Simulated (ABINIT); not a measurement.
# Band structure of Be₂C

Be₂C, cubic, space group Fm3̄m (No. 225), a = 4.330 Å. The plot shows bands taken from a PBE calculation by ABINIT (a plane-wave cutoff of 1034 eV). Dots are the computed points. Zero is the top of the valence band.

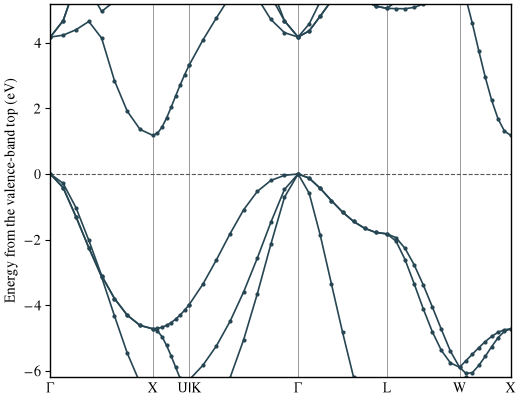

## Read from the plot

1. Where on the path does the valence band peak?
2. Where is the bottom of the conduction band?
3. Is the gap on this path direct, and how large is it?

## Answers

1. At Γ.
2. At X.
3. Indirect, 1.17 eV; the smallest vertical gap is 4.17 eV.

Gaps from PBE tend to fall short of measured ones, often by a third or more.

Wall times in the study that this comes from, which may hold more runs than are used here (ABINIT, PBE, Be2C, 3 atoms, cutoff 38 Ha), all on 4 MPI ranks of Arm Neoverse N1, shared host:

| run | k-mesh | wall time |
| --- | --- | --- |
| SCF | 8×8×8 | 9.3 s |
| bands | – | 7.6 s |

Each time is that of one step. Some steps read the files of earlier runs, which need not all be listed here.
